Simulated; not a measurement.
**Single-point calculation of Ni₃Ge (part 1 of 2)**

Ni₃Ge (interface cell, 24 atoms in the cell), computed with DFT, PBE, plane waves, PAW, no spin polarisation.

The structure derives from a Materials Project entry. Figures and captions count atoms from 1; the log counts them from 0 in places.

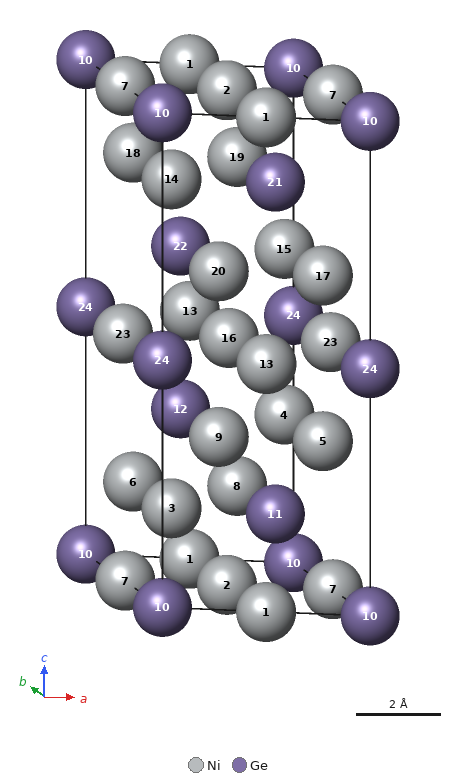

Figure 1. The input geometry (spheres-only view of the cell of the calculation, seen slightly off an axis; atoms are numbered from 1 in the order of the input). An atom can appear more than once, as a periodic image.

## Input
```yaml
crystal:
  lattice:
    - [5.0599390449, 0.0, 0.0]
    - [-2.5299695224, 4.3820357545, 0.0]
    - [0.0, 0.0, 12.3811246206]
  atoms:
    - { symbol: Ni, position: [0.4965445617, -0.0069108767, 1.0] }
    - { symbol: Ni, position: [0.4965445617, 0.5034554383, 1.0] }
    - { symbol: Ni, position: [0.1662562691, 0.3325125383, 0.1674537579] }
    - { symbol: Ni, position: [0.8337437309, 0.6674874617, 0.3325462421] }
    - { symbol: Ni, position: [0.8337437309, 0.1662562691, 0.3325462421] }
    - { symbol: Ni, position: [0.1662562691, 0.8337437309, 0.1674537579] }
    - { symbol: Ni, position: [0.0069108767, 0.5034554383, 0.0] }
    - { symbol: Ni, position: [0.6674874617, 0.8337437309, 0.1674537579] }
    - { symbol: Ni, position: [0.3325125383, 0.1662562691, 0.3325462421] }
    - { symbol: Ge, position: [0.0, 0.0, 0.0] }
    - { symbol: Ge, position: [0.6666666667, 0.3333333333, 0.1645104731] }
    - { symbol: Ge, position: [0.3333333333, 0.6666666667, 0.3354895269] }
    - { symbol: Ni, position: [0.5034554383, 0.0069108767, 0.5] }
    - { symbol: Ni, position: [0.1662562691, 0.3325125383, 0.8325462421] }
    - { symbol: Ni, position: [0.8337437309, 0.6674874617, 0.6674537579] }
    - { symbol: Ni, position: [0.5034554383, 0.4965445617, 0.5] }
    - { symbol: Ni, position: [0.8337437309, 0.1662562691, 0.6674537579] }
    - { symbol: Ni, position: [0.1662562691, 0.8337437309, 0.8325462421] }
    - { symbol: Ni, position: [0.6674874617, 0.8337437309, 0.8325462421] }
    - { symbol: Ni, position: [0.3325125383, 0.1662562691, 0.6674537579] }
    - { symbol: Ge, position: [0.6666666667, 0.3333333333, 0.8354895269] }
    - { symbol: Ge, position: [0.3333333333, 0.6666666667, 0.6645104731] }
    - { symbol: Ni, position: [0.9930891233, 0.4965445617, 0.5] }
    - { symbol: Ge, position: [1.0, 0.0, 0.5] }
basis:
  ecutwfc: 420
kpoints:
  mp_grid: { grid: [12, 12, 3] }
hamiltonian:
  xc: pbe
scf:
  occupations: { method: gaussian, width: 0.1 }
  initial_density: { chi_scale: 0.0 }
output:
  forces: true
  eigenvalues: true
  stress: true
```

Run on 4 threads of Arm Neoverse V1, 24 GiB of memory available, shared host.

Launched with:
```bash
dft run input.yaml --threads 4 --pin off --max-ram 11264MiB --backend cpu --events-out ev --progress --plain --runs-dir out
```

## Log
```
Engine: dft, aarch64-unknown-linux-gnu
Pseudopotentials: kind: paw
Pseudopotential: Ni, paw, valence charge 18, recommended cutoff 420 eV (normal), Ni.paw
Pseudopotential: Ge, paw, valence charge 14, recommended cutoff 420 eV (normal), Ge.paw
Functional definition: PBE
  parameter kappa = 0.804
  parameter beta = 0.06672455060314922
  exchange = pbe_x(kappa = kappa, mu = beta*pi^2/3)
  correlation = pbe_c(beta = beta)
Crystal: 24 atoms, lattice volume = 274.525 Å³
Basis set: ecut = 420 eV, 5447 PW (Γ), exchange–correlation on 72×72×180 points (8 copies of the dense FFT grid, shifted against one another)
Bands: 245, of which v1, the nominal top of the filled ones, is band 204 counted from 1 (203 counted from 0)
Symmetry: 24 space group operations
Space group: P63/mmc (ITA 194), of the structure as read, at distance tolerance 6.5e-5 Å
k-points: 38 of 432
Non-local potential: Ni, projectors of the file, l = 0: 3, l = 1: 2, l = 2: 3, l = 3: 1
Non-local potential: Ge, projectors of the file, l = 0: 2, l = 1: 2, l = 2: 3, l = 3: 1
PAW form: soft (Blöchl's): semilocal exchange-correlation on the pseudo side does not see the compensation charge
PAW one-centre angular grid: Ni, 590 points (default); XC on 64 Gauss nodes
PAW one-centre angular grid: Ge, 590 points (default); XC on 64 Gauss nodes
Initial density: superposition of atomic densities (chi_scale 0, normalization cell)
Initial wavefunctions: pseudopotential atomic-orbital guess
Functional: x = pbe(κ = 0.804, μ = 0.2195149727645171), c = pbe(β = 0.06672455060314922)
SCF iter   1: F=—  HF=-130897.284149 eV  |F-HF|=—  |Δ(HF+E_count)|=         —  Δρ=1.21e-1  dr2=3.65e1  ethr=3.10e-3  ⟨swp⟩=4.2  Hψ=27001  notcnv=0  defer=517
preconditioner: auto → Kerker (q_TF=auto, 2.915 Å⁻¹)  [metal: Δε(μ)=0.015 eV  Ē_g=12.520 eV  σ=0.100 eV  W_gap=0.09  n_scr=136 (ndim 8)  ℏωp=36.4 eV  f_vac=0.000  D(μ)=8.12/eV (n_scr^D=50)]
SCF iter   2: F=—  HF=-130893.557623 eV  |F-HF|=—  |Δ(HF+E_count)|=    3.73e0  Δρ=5.12e-2  dr2=9.83e0  ethr=3.10e-3  ⟨swp⟩=3.0  Hψ=16104  notcnv=0  defer=1188
SCF iter   3: F=—  HF=-130891.576721 eV  |F-HF|=—  |Δ(HF+E_count)|=    1.98e0  Δρ=2.17e-2  dr2=2.02e0  ethr=2.41e-3  ⟨swp⟩=2.1  Hψ=11498  notcnv=0  defer=1181
SCF iter   4: F=—  HF=-130891.183705 eV  |F-HF|=—  |Δ(HF+E_count)|=   3.93e-1  Δρ=5.25e-3  dr2=9.36e-2  ethr=4.94e-4  ⟨swp⟩=2.1  Hψ=11932  notcnv=0  defer=1178
SCF iter   5: F=—  HF=-130891.172958 eV  |F-HF|=—  |Δ(HF+E_count)|=   1.07e-2  Δρ=2.54e-3  dr2=2.19e-2  ethr=2.29e-5  ⟨swp⟩=2.1  Hψ=12321  notcnv=0  defer=1166
SCF iter   6: F=—  HF=-130891.155358 eV  |F-HF|=—  |Δ(HF+E_count)|=   1.76e-2  Δρ=1.09e-3  dr2=2.39e-3  ethr=5.37e-6  ⟨swp⟩=2.0  Hψ=13134  notcnv=0  defer=1166
SCF iter   7: F=—  HF=-130891.156979 eV  |F-HF|=—  |Δ(HF+E_count)|=   1.62e-3  Δρ=2.27e-4  dr2=1.52e-4  ethr=5.86e-7  ⟨swp⟩=2.0  Hψ=13300  notcnv=0  defer=1166
SCF iter   8: F=—  HF=-130891.156948 eV  |F-HF|=—  |Δ(HF+E_count)|=   3.15e-5  Δρ=6.49e-5  dr2=1.57e-5  ethr=3.74e-8  ⟨swp⟩=2.0  Hψ=14916  notcnv=0  defer=1166
SCF iter   9: F=—  HF=-130891.156901 eV  |F-HF|=—  |Δ(HF+E_count)|=   4.69e-5  Δρ=2.53e-5  dr2=9.71e-7  ethr=3.85e-9  ⟨swp⟩=2.0  Hψ=14443  notcnv=0  defer=1166
SCF iter  10: F=-130891.156900 eV  HF=-130891.156900 eV  |F-HF|=7.39e-8  |Δ(HF+E_count)|=   3.15e-7  Δρ=7.15e-6  dr2=8.66e-8  ethr=2.45e-11  ⟨swp⟩=9.6  Hψ=50656  notcnv=0
SCF 1 converged in 10 iterations: F = -130891.156900 eV  dr2 = 8.66e-8
  greatest PAW one-centre occupation: 1.001 electrons in one spin orbital (limit 2), on the Ni atom at site 15 (counted from 0), in its partial waves of l = 1
```

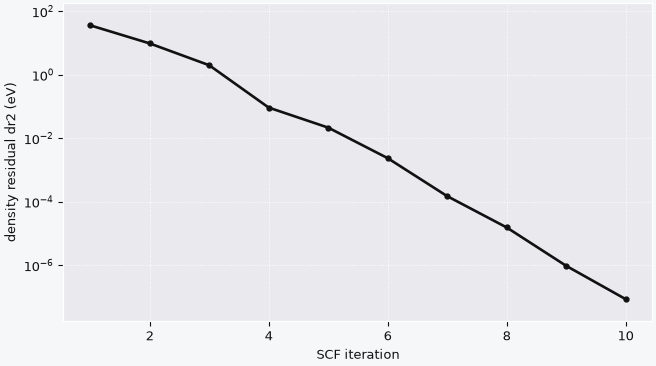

Figure 2. Convergence of the self-consistent field: density residual dr2 against the SCF iteration. The residual falls at every step.

```
SCF converged after 10 iterations
Free energy (F): -130891.156900 eV
Harris-Foulkes:  -130891.156900 eV  (|F-HF|=7.39e-8)
Internal energy: -130891.086833 eV  (E = F + TS)
E sigma→0 (E₀):  -130891.121867 eV
Entropy (-TS):   -0.070067 eV (-2.919 meV/atom)
Fermi energy:    17.878223 eV
--- Per-component energies (eV) ---
  E_band       = -5307.750946
  E_kinetic    = 5791.094516
  E_local      = -74449.686739  (includes V_loc(G=0)·N_el)
  E_nonlocal   = 14007.166498
  E_hartree    = 31573.916647
  E_xc         = -1988.343310
  E_vxc        = -2368.660722  (∫ρ·V_xc dr)
  E_paw        = -41511.100235  (= ΣΔE_a)
  E_vpaw       = -11435.474700  (= ΣTr[D̂ρ^β])
  E_aug_tail   = 0.010314  (compensation charges beyond the density's cutoff)
  E_ewald      = -64314.144525
  E_smearing   = -0.070067  (= −TS)
  E_closure    = -0.000000  (closes the sum)
  Σ components = -130891.156900   (vs F -130891.156900, Δ=0.00e0)
--- Forces (eV/Å), atoms counted from 1 ---
  atom   1  Ni     0.00000000     0.00604657     0.00000000
  atom   2  Ni     0.00523648    -0.00302328     0.00000000
  atom   3  Ni     0.00000000     0.00006219     0.00080345
  atom   4  Ni    -0.00000000    -0.00006219    -0.00080345
  atom   5  Ni    -0.00005386     0.00003109    -0.00080345
  atom   6  Ni     0.00005386    -0.00003109     0.00080345
  atom   7  Ni    -0.00523648    -0.00302328     0.00000000
  atom   8  Ni    -0.00005386    -0.00003109     0.00080345
  atom   9  Ni     0.00005386     0.00003109    -0.00080345
  atom  10  Ge    -0.00000000    -0.00000000     0.00000000
  atom  11  Ge     0.00000000     0.00000000    -0.00972800
  atom  12  Ge     0.00000000    -0.00000000     0.00972800
  atom  13  Ni    -0.00000000    -0.00604657     0.00000000
  atom  14  Ni     0.00000000     0.00006219    -0.00080345
  atom  15  Ni    -0.00000000    -0.00006219     0.00080345
  atom  16  Ni    -0.00523648     0.00302328     0.00000000
  atom  17  Ni    -0.00005386     0.00003109     0.00080345
  atom  18  Ni     0.00005386    -0.00003109    -0.00080345
  atom  19  Ni    -0.00005386    -0.00003109    -0.00080345
  atom  20  Ni     0.00005386     0.00003109     0.00080345
  atom  21  Ge    -0.00000000     0.00000000     0.00972800
  atom  22  Ge    -0.00000000    -0.00000000    -0.00972800
  atom  23  Ni     0.00523648     0.00302328     0.00000000
  atom  24  Ge     0.00000000     0.00000000     0.00000000
  max |Σ_I F_I| component: 2.20e-17 eV/Å
--- Stress (GPa, compression-positive) ---
        0.662220      -0.000000       0.000000
       -0.000000       0.662220       0.000000
        0.000000       0.000000       0.005390
  P = ⅓ Tr σ = 0.4433 GPa (4.433 kbar)
--- Band table (eV; the first three rows and the last of 38) ---
  k-point 0: bands = ["-85.1641", "-85.1597", "-85.1589", "-85.1507", "-85.1487", "-85.1454", "-85.1454", "-85.1449", "-85.1435", "-85.1435", "-85.1426", "-85.1426", "-85.1389", "-85.1389", "-85.1376", "-85.1376", "-85.1359", "-85.1359", "-45.6607", "-45.6559", "-45.6474", "-45.6474", "-45.6451", "-45.6437", "-45.6437", "-45.6427", "-45.6306", "-45.6306", "-45.6287", "-45.6287", "-45.6190", "-45.6180", "-45.6162", "-45.6162", "-45.6061", "-45.6061", "-45.6039", "-45.6039", "-45.5946", "-45.5869",
      "-45.5869", "-45.5833", "-45.5822", "-45.5821", "-45.5821", "-45.5760", "-45.5641", "-45.5617", "-45.5617", "-45.5520", "-45.5389", "-45.5389", "-45.5388", "-45.5367", "-45.5329", "-45.5322", "-45.5322", "-45.5076", "-45.4880", "-45.4880", "-45.4880", "-45.4880", "-45.4680", "-45.4514", "-45.4315", "-45.4315", "-45.4304", "-45.4304", "-45.4151", "-45.4151", "-45.4151", "-45.4151", "-6.8600", "-6.8600", "-6.8600", "-6.8600", "-6.8594", "-6.8591", "-6.8546", "-6.8546",
      "-6.8539", "-6.8539", "-6.8117", "-6.8117", "-6.8107", "-6.8107", "-6.8090", "-6.8090", "-6.8076", "-6.8076", "-6.8047", "-6.8026", "-6.8006", "-6.8006", "-6.7998", "-6.7994", "-6.7994", "-6.7973", "-6.7874", "-6.7874", "-6.7866", "-6.7866", "5.5901", "6.4335", "6.5029", "8.3783", "8.4260", "9.0649", "12.3069", "12.3397", "12.7790", "13.0656", "13.3086", "13.3086", "13.3854", "13.3854", "13.3878", "13.7941", "13.7941", "13.8196",
      "13.8196", "13.8615", "13.8615", "13.9324", "13.9324", "13.9461", "13.9468", "14.1885", "14.2590", "14.4924", "14.4924", "14.5856", "14.5856", "14.6796", "14.8551", "14.8551", "14.8876", "14.8876", "14.9177", "14.9177", "14.9792", "14.9792", "15.1491", "15.2180", "15.2240", "15.2395", "15.4822", "15.6743", "15.6743", "15.7023", "15.7023", "15.8007", "15.8486", "15.8486", "15.9311", "15.9311", "16.0430", "16.0585", "16.0585", "16.1829",
      "16.1892", "16.2285", "16.2360", "16.3411", "16.3411", "16.5677", "16.5677", "16.5819", "16.5819", "16.5938", "16.5938", "16.6693", "16.6693", "16.6871", "16.6871", "16.7271", "16.7271", "16.8945", "16.8995", "16.8995", "16.9029", "16.9029", "17.0021", "17.0021", "17.1351", "17.1414", "17.1622", "17.1622", "17.1745", "17.1745", "17.2391", "17.2391", "17.3152", "17.4172", "17.5023", "17.5884", "17.6114", "17.6284", "17.6793", "17.7077",
      "17.7158", "17.7645", "17.8161", "17.8716", "17.9160", "17.9160", "17.9752", "17.9752", "18.0070", "18.0070", "18.0668", "18.0668", "18.5468", "18.5468", "18.7585", "18.7585", "19.1182", "19.2462", "20.9575", "20.9661", "22.1452", "22.1452", "22.2107", "22.3044", "22.3044", "23.2070", "23.2070", "23.4625", "23.4625", "23.5839", "24.0332", "24.2394", "24.5003", "25.8477", "25.8477", "26.0361", "26.0361", "26.1523", "26.1523", "26.2896",
      "26.3539", "26.3539", "26.4004", "28.8284", "28.9623"]
```
